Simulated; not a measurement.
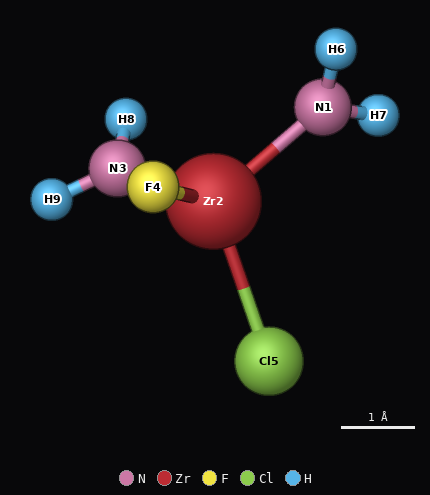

Fig. 1: The starting structure (ball-and-stick view, seen at a tilt; atoms are numbered from 1 in the order of the input). Sticks mark near contacts. Bond lengths as drawn: Cl–Zr 2.37 Å, F–Zr 1.91 Å, H–N 1.01 Å and N–Zr 2.01 to 2.02 Å.

Molecular dynamics, with input and output: ZrN2H4ClF (part 1 of 2)

System: ZrN2H4ClF, SMILES [NH2][Zr]([NH2])([F])[Cl].
Method: RKS revPBE-d3bjatm/def2-SVP.

The geometry comes from this level: PBE0-D4/def2-TZVP. Figures and captions count atoms from 1; the log counts them from 0 in places.

**The input**
```yaml
crystal:
  periodic: [false, false, false]
  atoms:
    - {symbol: N, position_ang: [0.909846, 1.425759, -0.125671]}
    - {symbol: Zr, position_ang: [-0.319519, -0.096065, -0.605335]}
    - {symbol: N, position_ang: [-0.286726, -1.353494, 0.973733]}
    - {symbol: F, position_ang: [0.309811, -1.026138, -2.148483]}
    - {symbol: Cl, position_ang: [-2.536737, 0.702028, -0.897744]}
    - {symbol: H, position_ang: [1.845466, 1.572770, -0.481158]}
    - {symbol: H, position_ang: [0.642747, 2.228545, 0.429766]}
    - {symbol: H, position_ang: [0.179656, -1.197855, 1.856000]}
    - {symbol: H, position_ang: [-0.744534, -2.255541, 0.998882]}
basis:
  gaussian: {orbitals: def2-SVP}
hamiltonian: {xc: {name: revPBE}, dispersion: d3bjatm}
md: {timestep: 1 fs, n_steps: 20, ensemble: nvt_nose_hoover, temperature: 700, initial_velocities: maxwell_boltzmann, seed: 835}
```

Command:
```bash
dft run in.yaml --threads 4 --pin off --events-out ev --progress --plain --max-ram 10444MiB
```

**Log**
```
Functional definition: revPBE
  name "revPBE"
  cite "Zhang & Yang, Phys. Rev. Lett. 80, 890 (1998) doi:10.1103/PhysRevLett.80.890"
  cite "Perdew, Burke & Ernzerhof, Phys. Rev. Lett. 77, 3865 (1996) doi:10.1103/PhysRevLett.77.3865"
  parameter kappa = 1.245
  parameter beta = 0.06672455060314922
  exchange = pbe_x(kappa = kappa, mu = beta*pi^2/3)
  correlation = pbe_c(beta = beta)
1197 factors; their error is unknown
mean field evaluation 1: about -19542.3072 eV, gradient 9.6e1 eV
mean field evaluation 2: about -19399.2045 eV, gradient 2.4e2 eV
mean field evaluation 4: about -19559.4140 eV, gradient 2.0e1 eV
mean field evaluation 8: about -19560.5502 eV, gradient 1.9e-1 eV
mean field evaluation 16: about -19560.4988 eV, gradient 1.5e-3 eV
mean field -19560.49879474 eV, -718.8350721245 hartree, gradient 1.3e-5 eV, S^2 0.000000; 0 other end points of the search recorded, 0 dependent functions left out
the calculation of the forces begins
reference -19560.49890209 eV, -718.8350760696 hartree; 28, 28 occupied and 83, 83 virtual orbitals, 1197 factors
md step     0: t =     0.00 fs  T =   700.0 K  F+E_penalty+E_count = -19560.93262492 eV  E_kin = 0.633374 eV  conserved = -19560.29925092 eV  (30 SCF iters)
these checks for a lower state are left out or cut short: starts, cluster_reference, orbital_swaps, neighbouring_geometries, increment
1197 factors; their error is unknown
mean field -19560.43001907 eV, -718.8325446650 hartree, gradient 2.2e-5 eV, S^2 0.000000; 0 other end points of the search recorded, 0 dependent functions left out
[... from here on the field's lines of each further geometry are left out, up to the last ...]
md step     1: t =     1.00 fs  T =   631.9 K  F+E_penalty+E_count = -19560.86442005 eV  E_kin = 0.571714 eV  conserved = -19560.29270751 eV  (30 SCF iters, 3 dispersion substeps)
md step     2: t =     2.00 fs  T =   561.8 K  F+E_penalty+E_count = -19560.79711900 eV  E_kin = 0.508285 eV  conserved = -19560.28884714 eV  (30 SCF iters, 3 dispersion substeps)
md step     3: t =     3.00 fs  T =   544.1 K  F+E_penalty+E_count = -19560.78583042 eV  E_kin = 0.492284 eV  conserved = -19560.29358897 eV  (31 SCF iters, 3 dispersion substeps)
md step     4: t =     4.00 fs  T =   524.8 K  F+E_penalty+E_count = -19560.77007294 eV  E_kin = 0.474865 eV  conserved = -19560.29530100 eV  (31 SCF iters, 3 dispersion substeps)
md step     5: t =     5.00 fs  T =   471.9 K  F+E_penalty+E_count = -19560.71962209 eV  E_kin = 0.426965 eV  conserved = -19560.29281978 eV  (30 SCF iters, 3 dispersion substeps)
md step     6: t =     6.00 fs  T =   418.1 K  F+E_penalty+E_count = -19560.66810688 eV  E_kin = 0.378265 eV  conserved = -19560.29009348 eV  (30 SCF iters, 3 dispersion substeps)
md step     7: t =     7.00 fs  T =   412.0 K  F+E_penalty+E_count = -19560.66074157 eV  E_kin = 0.372821 eV  conserved = -19560.28828461 eV  (31 SCF iters, 3 dispersion substeps)
md step     8: t =     8.00 fs  T =   475.2 K  F+E_penalty+E_count = -19560.72148293 eV  E_kin = 0.429977 eV  conserved = -19560.29202331 eV  (31 SCF iters, 3 dispersion substeps)
md step     9: t =     9.00 fs  T =   546.7 K  F+E_penalty+E_count = -19560.79236381 eV  E_kin = 0.494624 eV  conserved = -19560.29846229 eV  (30 SCF iters, 3 dispersion substeps)
md step    10: t =    10.00 fs  T =   548.4 K  F+E_penalty+E_count = -19560.78937615 eV  E_kin = 0.496164 eV  conserved = -19560.29417834 eV  (30 SCF iters, 3 dispersion substeps)
md step    11: t =    11.00 fs  T =   530.3 K  F+E_penalty+E_count = -19560.76721710 eV  E_kin = 0.479792 eV  conserved = -19560.28865180 eV  (30 SCF iters, 3 dispersion substeps)
md step    12: t =    12.00 fs  T =   556.8 K  F+E_penalty+E_count = -19560.79643354 eV  E_kin = 0.503775 eV  conserved = -19560.29417279 eV  (30 SCF iters, 3 dispersion substeps)
md step    13: t =    13.00 fs  T =   566.9 K  F+E_penalty+E_count = -19560.80884017 eV  E_kin = 0.512970 eV  conserved = -19560.29770170 eV  (31 SCF iters, 3 dispersion substeps)
md step    14: t =    14.00 fs  T =   507.2 K  F+E_penalty+E_count = -19560.75142528 eV  E_kin = 0.458961 eV  conserved = -19560.29461976 eV  (31 SCF iters, 3 dispersion substeps)
md step    15: t =    15.00 fs  T =   415.3 K  F+E_penalty+E_count = -19560.66406827 eV  E_kin = 0.375756 eV  conserved = -19560.29076865 eV  (31 SCF iters, 3 dispersion substeps)
md step    16: t =    16.00 fs  T =   354.4 K  F+E_penalty+E_count = -19560.60653415 eV  E_kin = 0.320624 eV  conserved = -19560.28864619 eV  (31 SCF iters, 3 dispersion substeps)
md step    17: t =    17.00 fs  T =   359.8 K  F+E_penalty+E_count = -19560.61221857 eV  E_kin = 0.325551 eV  conserved = -19560.28969566 eV  (31 SCF iters, 3 dispersion substeps)
md step    18: t =    18.00 fs  T =   407.5 K  F+E_penalty+E_count = -19560.66077583 eV  E_kin = 0.368696 eV  conserved = -19560.29545533 eV  (31 SCF iters, 3 dispersion substeps)
md step    19: t =    19.00 fs  T =   418.3 K  F+E_penalty+E_count = -19560.67199237 eV  E_kin = 0.378529 eV  conserved = -19560.29724572 eV  (31 SCF iters, 3 dispersion substeps)
the calculation of the forces begins
reference -19560.20446167 eV, -718.8242555836 hartree; 28, 28 occupied and 83, 83 virtual orbitals, 1197 factors
1197 factors; their error is unknown
mean field evaluation 192: about -19560.2558 eV, gradient 2.1e-1 eV
mean field -19560.20435546 eV, -718.8242516803 hartree, gradient 2.6e-5 eV, S^2 0.000000; 1 other end points of the search recorded, 0 dependent functions left out
the calculation of the forces begins
reference -19560.20446167 eV, -718.8242555836 hartree; 28, 28 occupied and 83, 83 virtual orbitals, 1197 factors
md step    20: t =    20.00 fs  T =   381.0 K  F+E_penalty+E_count = -19560.63004025 eV  E_kin = 0.344697 eV  conserved = -19560.28954847 eV  (32 SCF iters, 3 dispersion substeps)
```

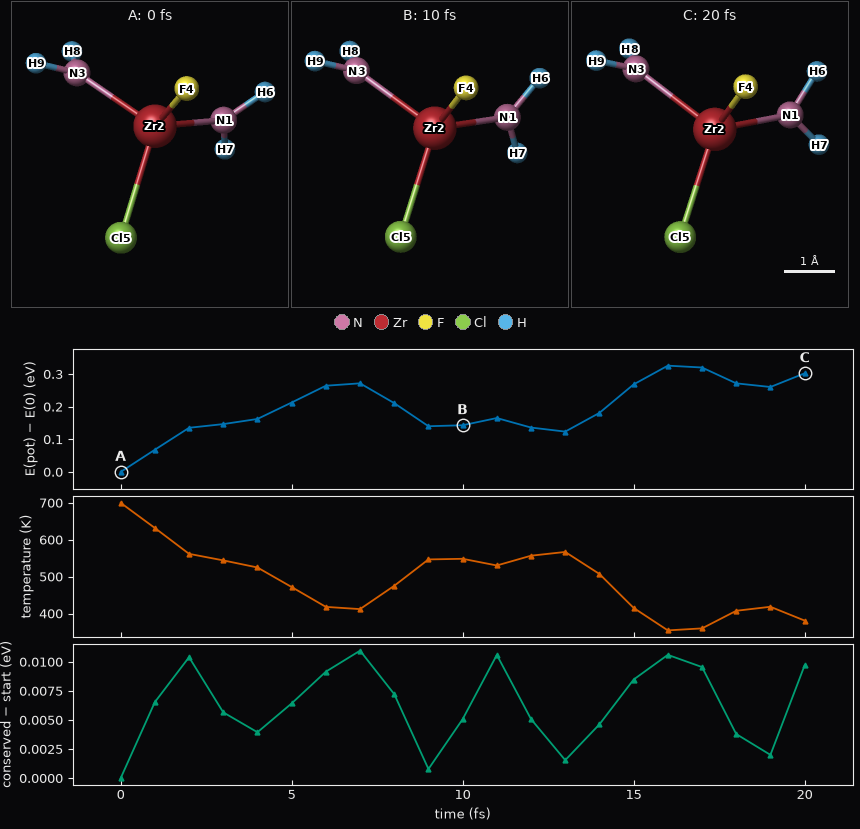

Fig. 2: Frames of the molecular dynamics (ball-and-stick, seen at a tilt) above the curves, on which the letters mark them. The trajectory kept here has 21 frames over 20 fs. The temperature starts at 700 K, ranges from 354 to 700 K and averages 459 K over the second half. The potential energy ends 0.303 eV above its first value. The conserved quantity stays within 0.011 eV. After an unweighted best fit of the last frame on the first, the root-mean-square displacement is 0.28 Å, and H7 has moved furthest (0.61 Å).

```
Total energy: -19560.63014646 eV, -718.8398992112 hartree
Atom 0 at     1.050539     1.390815    -0.216981 Å, force     1.028385    -1.760572     0.132618 eV/Å
Atom 1 at    -0.359779    -0.046944    -0.580129 Å, force     1.802421    -1.061494     0.436836 eV/Å
Atom 2 at    -0.253558    -1.488374     0.910726 Å, force     0.010809     1.766468    -1.320297 eV/Å
Atom 3 at     0.351678    -1.018779    -2.086613 Å, force    -0.228393    -0.005759    -0.069398 eV/Å
Atom 4 at    -2.542864     0.650673    -0.920057 Å, force    -1.081601     0.442938    -0.189517 eV/Å
Atom 5 at     2.091206     1.276077    -0.202992 Å, force    -0.611789    -0.747758    -0.087250 eV/Å
Atom 6 at     1.036121     2.371111    -0.206591 Å, force    -0.827916     2.494162     0.107356 eV/Å
Atom 7 at     0.169569    -1.346966     1.807657 Å, force     0.493295     0.055135     1.000227 eV/Å
Atom 8 at    -0.719709    -2.370430     0.887326 Å, force    -0.585210    -1.183119    -0.010577 eV/Å
Dipole moment:     0.346658     0.173252     0.447356 e Å
```

**Trajectory as extended XYZ (Å, eV, eV/Å), 21 frames, from step=0 to step=20**
```
9
Properties=species:S:1:pos:R:3:forces:R:3 step=0 time_fs=0.0 energy=-19560.93263 temperature=700.0
N     0.9098    1.4258   -0.1257   -0.2225  -0.3936  -0.0209
Zr   -0.3195   -0.0961   -0.6053   -0.1311   0.1282   0.0046
N    -0.2867   -1.3535    0.9737    0.0141   0.3120  -0.3228
F     0.3098   -1.0261   -2.1485    0.1980  -0.3004  -0.4570
Cl   -2.5367    0.7020   -0.8977   -0.3484   0.1197  -0.0241
H     1.8455    1.5728   -0.4812    0.6554   0.1398  -0.2388
H     0.6427    2.2285    0.4298   -0.1633   0.5689   0.3777
H     0.1797   -1.1979    1.8560    0.3030   0.0593   0.6426
H    -0.7445   -2.2555    0.9989   -0.3053  -0.6339   0.0388
9
Properties=species:S:1:pos:R:3:forces:R:3 step=1 time_fs=1.0 energy=-19560.86442 temperature=631.9
N     0.9177    1.4272   -0.1286    1.0187  -1.5622  -1.1607
Zr   -0.3222   -0.0934   -0.6045   -0.0048   0.1064   0.0845
N    -0.2849   -1.3611    0.9695    0.0850   0.7916  -0.7012
F     0.3111   -1.0242   -2.1428    0.2151  -0.3276  -0.5081
Cl   -2.5349    0.6986   -0.8986   -0.4228   0.1588  -0.0321
H     1.8877    1.5208   -0.4946   -0.5559   0.2114   0.3357
H     0.6217    2.2123    0.3923   -0.2609   1.6372   0.9455
H     0.1702   -1.2085    1.8472    0.5473   0.1898   1.0415
H    -0.7360   -2.2513    1.0027   -0.6217  -1.2054  -0.0051
9
Properties=species:S:1:pos:R:3:forces:R:3 step=2 time_fs=2.0 energy=-19560.79712 temperature=561.8
N     0.9263    1.4275   -0.1324    1.7006  -2.0284  -1.5879
Zr   -0.3249   -0.0907   -0.6036    0.1234   0.0831   0.1613
N    -0.2830   -1.3681    0.9648    0.1221   0.7946  -0.5845
F     0.3125   -1.0224   -2.1373    0.2286  -0.3519  -0.5549
Cl   -2.5333    0.6952   -0.8995   -0.5013   0.1985  -0.0421
H     1.9245    1.4708   -0.5049   -1.4328   0.4063   0.7504
H     0.5982    2.2117    0.3638   -0.1275   1.8813   0.9565
H     0.1660   -1.2174    1.8484    0.5218   0.2123   0.9479
H    -0.7334   -2.2587    1.0065   -0.6348  -1.1958  -0.0466
9
Properties=species:S:1:pos:R:3:forces:R:3 step=3 time_fs=3.0 energy=-19560.78583 temperature=544.1
N     0.9361    1.4264   -0.1373    1.4821  -1.5524  -1.2108
Zr   -0.3276   -0.0880   -0.6027    0.2488   0.0604   0.2337
N    -0.2810   -1.3746    0.9597    0.0895   0.3154  -0.0154
F     0.3140   -1.0207   -2.1321    0.2376  -0.3723  -0.5950
Cl   -2.5317    0.6919   -0.9003   -0.5832   0.2379  -0.0539
H     1.9477    1.4248   -0.5080   -1.7590   0.6440   0.9244
H     0.5735    2.2292    0.3445    0.3660   1.1396   0.3990
H     0.1668   -1.2242    1.8587    0.2637   0.1342   0.4130
H    -0.7369   -2.2774    1.0098   -0.3454  -0.6069  -0.0950
9
Properties=species:S:1:pos:R:3:forces:R:3 step=4 time_fs=4.0 energy=-19560.77007 temperature=524.8
N     0.9468    1.4243   -0.1430    0.5797  -0.6845  -0.4876
Zr   -0.3302   -0.0852   -0.6018    0.3696   0.0353   0.3022
N    -0.2790   -1.3808    0.9546    0.0131  -0.3306   0.6884
F     0.3157   -1.0193   -2.1272    0.2413  -0.3866  -0.6250
Cl   -2.5303    0.6886   -0.9012   -0.6649   0.2758  -0.0666
H     1.9540    1.3849   -0.5023   -1.5186   0.8429   0.8650
H     0.5523    2.2575    0.3290    0.9864   0.0418  -0.2747
H     0.1701   -1.2298    1.8729   -0.0594   0.0195  -0.2542
H    -0.7437   -2.3020    1.0122    0.0529   0.1864  -0.1475
9
Properties=species:S:1:pos:R:3:forces:R:3 step=5 time_fs=5.0 energy=-19560.71962 temperature=471.9
N     0.9580    1.4217   -0.1490   -0.7163   0.0489   0.2184
Zr   -0.3328   -0.0825   -0.6008    0.4865  -0.0006   0.3668
N    -0.2769   -1.3873    0.9499   -0.0655  -0.8296   1.2182
F     0.3174   -1.0180   -2.1227    0.2388  -0.3930  -0.6419
Cl   -2.5291    0.6854   -0.9022   -0.7421   0.3107  -0.0794
H     1.9458    1.3530   -0.4882   -0.7253   0.9433   0.5980
H     0.5405    2.2863    0.3109    1.4536  -0.8239  -0.7237
H     0.1728   -1.2351    1.8847   -0.2996  -0.0712  -0.7646
H    -0.7499   -2.3248    1.0132    0.3700   0.8154  -0.1919
```

The run behind this (9 atoms in its input) took 25 s on 4 threads of Arm Neoverse V2. The host was shared, and the program was a development build.
